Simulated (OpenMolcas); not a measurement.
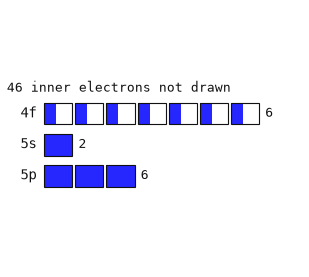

The outer shells of the leading configuration of the lowest level: a box for each of the 2l + 1 orbitals, shaded by the share of the shell that is filled, with the electron count at the right.

## Multiconfigurational calculation for Eu³⁺ (part 1 of 2)

System: Eu³⁺, among 2 point charges of −0.5 e at 2.55 Å, linear (D∞h), whose field is part of the energies.
Method: state-averaged CASSCF, active space 6 electrons in the shell 4f, basis ANO-RCC-VDZP, DKH2 scalar Hamiltonian, spin-orbit coupling by RASSI with atomic mean-field integrals (OpenMolcas).

**The input**
```
&GATEWAY
Coord
1

Eu 0.0 0.0 0.0
Basis=ANO-RCC-VDZP
Group=XYZ
NoMove
AngMom=0.0 0.0 0.0
AMFI
XField
1 Angstrom 0
0.000000 0.000000 2.550000 -0.500000
&SEWARD
&RASSCF
FileOrb=start.orb
Symmetry=1
Spin=7
nActEl=6 0 0
Inactive=15 12
Ras2=0 7
CIRoot=7 7 1
SDav=7
CIMx=300
Iter=120 100
PrWF=0.3
OrbListing=Nothing
MaxOrb=0
>>> COPY $Project.JobIph JOB001
&RASSCF
FileOrb=start.orb
Symmetry=1
Spin=5
nActEl=6 0 0
Inactive=15 12
Ras2=0 7
CIRoot=140 140 1
SDav=140
CIMx=300
Iter=120 100
PrWF=0.3
OrbListing=Nothing
MaxOrb=0
CIOnly
>>> COPY $Project.JobIph JOB002
&RASSCF
FileOrb=start.orb
Symmetry=1
Spin=3
nActEl=6 0 0
Inactive=15 12
Ras2=0 7
CIRoot=162 162 1
SDav=588
CIMx=300
Iter=120 100
PrWF=0.3
OrbListing=Nothing
MaxOrb=0
CIOnly
>>> COPY $Project.JobIph JOB003
&RASSI
NrOfJobIphs=2 7 77
1 2 3 4 5 6 7
1 2 3 4 5 6 7 8 9 10 11 12 13 14 15 16 17 18 19 20 21 22 23 24 25 26 27
28 29 30 31 32 33 34 35 36 37 38 39 40 41 42 43 44 45 46 47 48 49 50 51
52 53 54 55 56 57 58 59 60 61 62 63 64 65 66 67 68 69 70 71 72 73 74 75
76 77
IphNames
JOB001
JOB002
EJob
SpinOrbit
DIPRint=1.0
SOCoupling=1000.0
Subsets=2
Property=9
'ANGMOM' 1 'ANGMOM' 2 'ANGMOM' 3 'MLTPL  1' 1 'MLTPL  1' 2 'MLTPL  1' 3
'AMFI' 1 'AMFI' 2 'AMFI' 3
SOProperty=3
'ANGMOM' 1 'ANGMOM' 2 'ANGMOM' 3
```

The file start.orb holds starting orbitals from an earlier step. A driver script formed the levels outside the program, from RASSI's spin-orbit matrix and the active-space energies, averaged over the components of each term or state.

**Output (extracts)**
```
--- SEWARD ---
Basis set label: EU.ANO-RCC...7S6P4D2F1G.

      Electronic valence basis set:
      ------------------
      Associated Effective Charge  63.000000 au
      Associated Actual Charge     63.000000 au
      Nuclear Model: Point charge

      Shell  nPrim  nBasis  Cartesian Spherical Contaminant
         s      25       7        X
         p      22       6        X
         d      15       4                 X
         f      11       2                 X
         g       4       1                 X
                  Relativistic Douglas-Kroll-Hess integrals:
                    - DKH order of Hamiltonian: 2
                    - DKH order of Properties : 0
                  Atomic mean-field integrals
--- RASSCF ---
Wave function specifications:
      -----------------------------

      Number of closed shell electrons          54
      Number of electrons in active shells       6
      Max number of holes in RAS1 space          0
      Max nr of electrons in RAS3 space          0
      Number of inactive orbitals               27
      Number of active orbitals                  7
      Number of secondary orbitals              34
      Spin quantum number                      3.0
      State symmetry                             1
Orbital specifications:
      -----------------------

      Symmetry species                           1   2
                                                ag  au
      Frozen orbitals                            0   0
      Inactive orbitals                         15  12
      Active orbitals                            0   7
      RAS1 orbitals                              0   0
      RAS2 orbitals                              0   7
      RAS3 orbitals                              0   0
      Secondary orbitals                        21  13
      Deleted orbitals                           0   0
      Number of basis functions                 36  32
      Number of CSFs                             7
      Number of root(s) required                 7
      Iter CI   SX   CI       RASSCF       Energy    max ROT     max BLB   max BLB  Level Ln srch  Step   QN
          iter iter root      energy       change     param      element    value   shift minimum  type update
 Nr of preliminary CI iterations:   1
      Total energies have been shifted. Add               -10000.00 au
        1   1    7    0  -833.98925130    0.00E+00  -9.36E-02   12  25 2 -3.02E-01*  0.00   0.00    SX    NO
        2   1    8    0  -834.09705363   -1.08E-01*  7.46E-02   13  26 1 -1.48E-01*  0.19   0.00    SX    NO
        3   1    7    0  -834.12345561   -2.64E-02*  5.47E-02    8  24 2  1.06E-01*  0.00   0.00    SX    NO
        4   1    8    0  -834.13249529   -9.04E-03* -4.44E-02   10  23 2  8.05E-02*  0.12   0.00    SX    NO
        5   1    8    0  -834.13883141   -6.34E-03* -1.76E-02    8  24 2  6.39E-02*  0.00   0.56    LS   YES
        6   1    7    0  -834.14921937   -1.04E-02*  2.10E-03    7  23 2  7.00E-03*  0.01   1.11    QN   YES
        7   1    6    0  -834.14931869   -9.93E-05* -6.93E-04   16  22 2  3.13E-04*  0.02   0.97    QN   YES
        8   1    6    0  -834.14931883   -1.40E-07*  5.67E-04   16  22 2 -2.46E-04*  0.02   0.58    SX   YES
        9   1    6    0  -834.14931885   -2.42E-08*  2.72E-04   16  22 2  2.12E-04*  0.02   0.52    LS   YES
       10   1    4    0  -834.14931899   -1.41E-07* -1.93E-05   11  24 2  9.14E-06   0.02   1.00    QN   YES
       11   1    4    0  -834.14931899   -1.04E-10  -9.71E-06   16  22 2  7.83E-06   0.02   0.57    QN   YES
      Convergence after 11 iterations
       12   1    4    0  -834.14931899   -1.78E-10  -9.71E-06   12  25 2 -4.14E-07   0.02   0.57    QN   YES
      Natural orbitals and occupation numbers for root  1
      sym 2:   1.000000   1.000000   1.000000  -0.000000   1.000000   1.000000   1.000000
      Natural orbitals and occupation numbers for root  2
      sym 2:   1.000000   1.000000   1.000000   1.000000  -0.000000   1.000000   1.000000
      Natural orbitals and occupation numbers for root  3
      sym 2:   1.000000   1.000000  -0.000000   1.000000   1.000000   1.000000   1.000000
::    RASSCF root number  1 Total energy: -10834.15077825
::    RASSCF root number  2 Total energy: -10834.15028717
::    RASSCF root number  3 Total energy: -10834.15028717
::    RASSCF root number  4 Total energy: -10834.14918799
::    RASSCF root number  5 Total energy: -10834.14918799
::    RASSCF root number  6 Total energy: -10834.14775219
::    RASSCF root number  7 Total energy: -10834.14775219
--- RASSCF ---
Wave function specifications:
      -----------------------------

      Number of closed shell electrons          54
      Number of electrons in active shells       6
      Max number of holes in RAS1 space          0
      Max nr of electrons in RAS3 space          0
      Number of inactive orbitals               27
      Number of active orbitals                  7
      Number of secondary orbitals              34
      Spin quantum number                      2.0
      State symmetry                             1
Orbital specifications:
      -----------------------

      Symmetry species                           1   2
                                                ag  au
      Frozen orbitals                            0   0
      Inactive orbitals                         15  12
      Active orbitals                            0   7
      RAS1 orbitals                              0   0
      RAS2 orbitals                              0   7
      RAS3 orbitals                              0   0
      Secondary orbitals                        21  13
      Deleted orbitals                           0   0
      Number of basis functions                 36  32
      Number of CSFs                           140
      Number of root(s) required               140
      Iter CI   SX   CI       RASSCF       Energy    max ROT     max BLB   max BLB  Level Ln srch  Step   QN
          iter iter root      energy       change     param      element    value   shift minimum  type update
 Nr of preliminary CI iterations:   1
        1   1    0    0-10833.92607036    0.00E+00   0.00E+00   19  32 2 -1.74E-02*  0.00   0.00    SX    NO
      Natural orbitals and occupation numbers for root  1
      sym 2:   0.953484   0.822200   0.823029   0.802572   0.823029   0.822200   0.953484
      Natural orbitals and occupation numbers for root  2
      sym 2:   0.908747   0.924618   0.821388   0.781735   0.767898   0.887082   0.908532
      Natural orbitals and occupation numbers for root  3
      sym 2:   0.908532   0.908747   0.767898   0.781735   0.821388   0.887082   0.924618
::    RASSCF root number  1 Total energy: -10834.03903071
::    RASSCF root number  2 Total energy: -10834.03893188
::    RASSCF root number  3 Total energy: -10834.03893188
::    RASSCF root number  4 Total energy: -10834.03844714
::    RASSCF root number  5 Total energy: -10834.03844714
::    RASSCF root number  6 Total energy: -10834.02303525
::    RASSCF root number  7 Total energy: -10834.02303525
::    RASSCF root number  8 Total energy: -10834.02300274
::    RASSCF root number  9 Total energy: -10834.02300274
::    RASSCF root number 10 Total energy: -10834.02299559
::    RASSCF root number 11 Total energy: -10834.02299559
::    RASSCF root number 12 Total energy: -10834.02290612
::    RASSCF root number 13 Total energy: -10834.02290612
::    RASSCF root number 14 Total energy: -10834.02288895
::    RASSCF root number 15 Total energy: -10834.02288895
::    RASSCF root number 16 Total energy: -10834.02279483
::    RASSCF root number 17 Total energy: -10834.02279483
::    RASSCF root number 18 Total energy: -10834.02269037
::    RASSCF root number 19 Total energy: -10834.02269037
::    RASSCF root number 20 Total energy: -10834.02261703
::    RASSCF root number 21 Total energy: -10834.02261703
::    RASSCF root number 22 Total energy: -10834.02259076
::    RASSCF root number 23 Total energy: -10834.01762014
::    RASSCF root number 24 Total energy: -10834.01752965
::    RASSCF root number 25 Total energy: -10834.01752965
::    RASSCF root number 26 Total energy: -10834.01724791
::    RASSCF root number 27 Total energy: -10834.01724791
::    RASSCF root number 28 Total energy: -10834.01679793
::    RASSCF root number 29 Total energy: -10834.01679793
::    RASSCF root number 30 Total energy: -10834.01633591
--- RASSCF ---
Wave function specifications:
      -----------------------------

      Number of closed shell electrons          54
      Number of electrons in active shells       6
      Max number of holes in RAS1 space          0
      Max nr of electrons in RAS3 space          0
      Number of inactive orbitals               27
      Number of active orbitals                  7
      Number of secondary orbitals              34
      Spin quantum number                      1.0
      State symmetry                             1
Orbital specifications:
      -----------------------

      Symmetry species                           1   2
                                                ag  au
      Frozen orbitals                            0   0
      Inactive orbitals                         15  12
      Active orbitals                            0   7
      RAS1 orbitals                              0   0
      RAS2 orbitals                              0   7
      RAS3 orbitals                              0   0
      Secondary orbitals                        21  13
      Deleted orbitals                           0   0
      Number of basis functions                 36  32
      Number of CSFs                           588
      Number of root(s) required               162
      Iter CI   SX   CI       RASSCF       Energy    max ROT     max BLB   max BLB  Level Ln srch  Step   QN
          iter iter root      energy       change     param      element    value   shift minimum  type update
 Nr of preliminary CI iterations:   1
        1   1    0    0-10833.91853492    0.00E+00   0.00E+00   19  32 2 -1.92E-02*  0.00   0.00    SX    NO
      Natural orbitals and occupation numbers for root  1
      sym 2:   0.863724   0.857078   0.851141   0.846256   0.858962   0.858756   0.864084
      Natural orbitals and occupation numbers for root  2
      sym 2:   0.857078   0.858756   0.864084   0.846256   0.851141   0.858962   0.863724
      Natural orbitals and occupation numbers for root  3
      sym 2:   0.872413   0.858275   0.851445   0.835734   0.851445   0.858275   0.872413
::    RASSCF root number  1 Total energy: -10833.94538998
::    RASSCF root number  2 Total energy: -10833.94538998
::    RASSCF root number  3 Total energy: -10833.94537912
::    RASSCF root number  4 Total energy: -10833.94103147
::    RASSCF root number  5 Total energy: -10833.94103147
::    RASSCF root number  6 Total energy: -10833.94076447
::    RASSCF root number  7 Total energy: -10833.94076447
::    RASSCF root number  8 Total energy: -10833.94047748
::    RASSCF root number  9 Total energy: -10833.94047748
::    RASSCF root number 10 Total energy: -10833.94020142
::    RASSCF root number 11 Total energy: -10833.94020142
::    RASSCF root number 12 Total energy: -10833.93995726
::    RASSCF root number 13 Total energy: -10833.93995726
::    RASSCF root number 14 Total energy: -10833.93975537
::    RASSCF root number 15 Total energy: -10833.93975537
::    RASSCF root number 16 Total energy: -10833.93959771
::    RASSCF root number 17 Total energy: -10833.93959771
::    RASSCF root number 18 Total energy: -10833.93948101
::    RASSCF root number 19 Total energy: -10833.93948101
::    RASSCF root number 20 Total energy: -10833.93939951
::    RASSCF root number 21 Total energy: -10833.93939951
::    RASSCF root number 22 Total energy: -10833.93934695
::    RASSCF root number 23 Total energy: -10833.93934695
::    RASSCF root number 24 Total energy: -10833.93931788
::    RASSCF root number 25 Total energy: -10833.93931788
::    RASSCF root number 26 Total energy: -10833.93930862
::    RASSCF root number 27 Total energy: -10833.93569113
::    RASSCF root number 28 Total energy: -10833.93569113
::    RASSCF root number 29 Total energy: -10833.93567968
::    RASSCF root number 30 Total energy: -10833.93567968
```

(Continued in part 2.) Outcome of the run: converged.

Time and hardware: the OpenMolcas run behind this needed 65 s of wall time on one thread (processor not recorded).
